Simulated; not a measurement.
# LiAgC: what a guessed cell relaxes into, part 4 of 4

Aim: relax a trial structure of LiAgC and see where it ends.

DFT PBE, scalar-relativistic, plane waves, PAW. The steps go on from the part before.

### Step 5. Relaxation on the finer mesh

The end of the coarse run is made exact in the group found at a tolerance of 0.06 Å and reduced to its primitive cell.

Input file input.yaml:

```yaml
crystal:
  lattice:
    - [3.7920916253, 0.0, 0.0]
    - [-1.8960458126, 3.284047681, 0.0]
    - [0.0, 0.0, 2.9620461942]
  atoms:
    - { symbol: Li, position: [0.0, 0.0, 0.0] }
    - { symbol: Ag, position: [0.6666666667, 0.3333333333, 0.5] }
    - { symbol: C, position: [0.3333333333, 0.6666666667, 0.5] }
basis:
  ecutwfc: 420
kpoints:
  mp_grid: { grid: [12, 12, 16] }
hamiltonian:
  xc: pbe
scf:
  occupations: { method: gaussian, width: 0.1 }
output:
  forces: true
  stress: true
  eigenvalues: true
relax:
  adjacent_minimum: "off"
  f_tol: 0.01
  max_steps: 80
  cell: { stress_tol: 0.05 }
```

Launch:

```
> dft run input.yaml --threads 1 --pin off --max-ram 2560MiB --backend cpu --events-out ev --progress --plain --runs-dir out
```

Output, shortened:

```text
Warning: RAYON_NUM_THREADS=1 ignored (pool sized by the plan → 1); use --threads N
[...]
Pseudopotentials: kind: paw
Pseudopotential: Li, paw, valence charge 3, recommended cutoff 420 eV (normal), Li.paw
Pseudopotential: Ag, paw, valence charge 19, recommended cutoff 420 eV (normal), Ag.paw
Pseudopotential: C, paw, valence charge 4, recommended cutoff 420 eV (normal), C.paw
Functional definition: PBE
[...]
Crystal: 3 atoms, lattice volume = 36.888 Å³
[...]
  F+E_penalty+E_count = -8043.10239017 eV   max|allowed force component| = 5.243e-17 eV/Å   (the final SCF, on the basis selected at the relaxed cell)
  cell:  # Å, volume = 37.4475 Å³
    - [3.761893293914082, -2.863765689741413e-11, 0.0]
    - [-1.8809466469322402, 3.257895158870234, 0.0]
    - [0.0, 0.0, 3.055480754753042]
  atoms:
    - { symbol: Li, position: [-4.7233412744503853e-35, 2.21547798697462e-34, 0.0] }
    - { symbol: Ag, position: [0.6666666666666665, 0.33333333333333326, 0.5] }
    - { symbol: C, position: [0.3333333333333333, 0.6666666666666667, 0.5] }
```

Wall time 53 s (1 thread of Arm Neoverse V1, shared host); peak memory 0.37 GiB.

Relaxation path:

```csv
step,energy from step 1 (eV/cell),largest force component (eV/Å),pressure (GPa),volume (Å³)
1,0.0000,0.0000,0.03,36.89
2,-0.0051,0.0000,-0.35,37.30
3,-0.0065,0.0000,0.67,37.24
4,-0.0069,0.0000,-0.03,37.45
5,-0.0076,0.0000,-0.02,37.45
```

Step 1 is the start. Step 5 repeats the geometry before it on a plane-wave basis chosen anew for that cell, so its energy need not be comparable with the rows above.

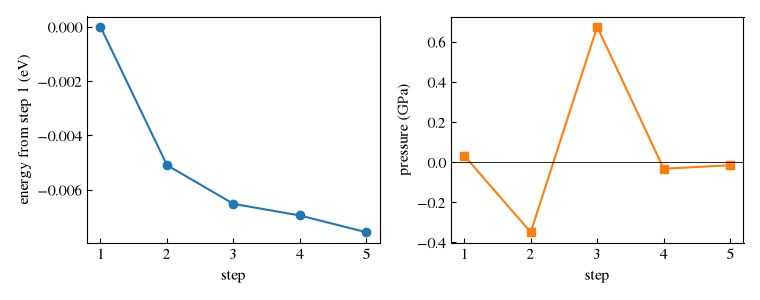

Energy and pressure along the relaxation.

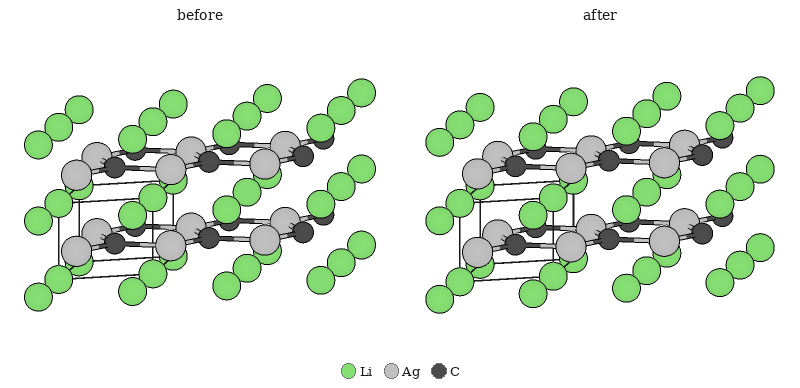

Before and after, at one scale.

|  | before | after | change |
| --- | --- | --- | --- |
| a (Å) | 3.792 | 3.762 | -0.8 % |
| b (Å) | 3.792 | 3.762 | -0.8 % |
| c (Å) | 2.962 | 3.055 | +3.2 % |
| volume (Å³/atom) | 12.30 | 12.48 | +1.5 % |
| shortest distance (Å) | 2.189 | 2.172 | -0.8 % |
| space group (0.01 Å) | P-6m2 | P-6m2 | same |

The run keeps the 12 symmetry operations of the start, so it could not have lowered the symmetry.

### Step 6. Changed: ecutwfc 600 eV

Input file input.yaml:

```yaml
crystal:
  lattice:
    - [3.7618932939, 0.0, 0.0]
    - [-1.8809466469, 3.2578951589, 0.0]
    - [0.0, 0.0, 3.0554807548]
  atoms:
    - { symbol: Li, position: [0.0, 0.0, 0.0] }
    - { symbol: Ag, position: [0.6666666667, 0.3333333333, 0.5] }
    - { symbol: C, position: [0.3333333333, 0.6666666667, 0.5] }
basis:
  ecutwfc: "600 eV"
kpoints:
  mp_grid: { grid: [12, 12, 16] }
hamiltonian:
  xc: pbe
scf:
  occupations: { method: gaussian, width: 0.1 }
output:
  forces: true
  eigenvalues: true
  stress: true
```

Launch:

```
> dft run input.yaml --threads 1 --pin off --max-ram 2560MiB --backend cpu --events-out ev --progress --plain --runs-dir out
```

Output, shortened:

```text
Warning: RAYON_NUM_THREADS=1 ignored (pool sized by the plan → 1); use --threads N
[...]
Pseudopotentials: kind: paw
Pseudopotential: Li, paw, valence charge 3, recommended cutoff 420 eV (normal), Li.paw
Pseudopotential: Ag, paw, valence charge 19, recommended cutoff 420 eV (normal), Ag.paw
Pseudopotential: C, paw, valence charge 4, recommended cutoff 420 eV (normal), C.paw
Functional definition: PBE
[...]
Crystal: 3 atoms, lattice volume = 37.448 Å³
[...]
  atom   3  C      0.00000000     0.00000000    -0.00000000
[...]
--- Stress (GPa, compression-positive) ---
       -0.054881      -0.000000       0.000000
        0.000000      -0.054881       0.000000
        0.000000       0.000000       0.026626
  P = ⅓ Tr σ = -0.0277 GPa (-0.277 kbar)
--- Band table (eV; the first three rows and the last of 171) ---
  k-point 0: bands = ["-82.1921", "-45.6728", "-45.6728", "-45.5656", "-35.3329", "-0.9634", "4.0476", "4.0476", "4.7380", "6.0422", "6.0422", "11.2981", "12.1039", "12.1039", "12.5306", "16.8833", "16.8833"]
[...]
```

Wall time 15 s (1 thread of Arm Neoverse V1, shared host); peak memory 0.42 GiB.

```
    run     ending  energy change  pressure (GPa)  gap (eV)  force (eV/Å)  cycles  time
 step 5  converged              0             0.0      0.00          0.00       -  53 s
variant  converged  -1.7 meV/atom             0.0      0.00          0.00       6  15 s
```

Changing the cutoff moves the energy by -1.7 meV/atom. More plane waves (600 against 420 eV) lower the energy, so the reference carries about that much basis error.

### Step 7. What came out

This closing draws on all 4 parts. Changes of volume or cell count from the first structure of part 1.

| quantity | value |
| --- | --- |
| symmetry at the end (tolerance 0.05 Å) | space group P-6m2 (No. 187) |
| conventional cell | a = 3.762 Å, b = 3.762 Å, c = 3.055 Å, α = 90.00°, β = 90.00°, γ = 120.00° |
| volume | 12.48 Å³/atom |
| energy over the elements | +1.03 eV/atom |
| gap on the mesh | none (metal) |

**Reading.** The symmetry goes from space group P3m1 (No. 156) to space group P-6m2 (No. 187), and the volume per atom shrinks by 0.7 % from the first guess. The formation energy is positive, so the separate elements lie lower. No finished test with a distortion of lower symmetry is shown, so the end may be a saddle point.
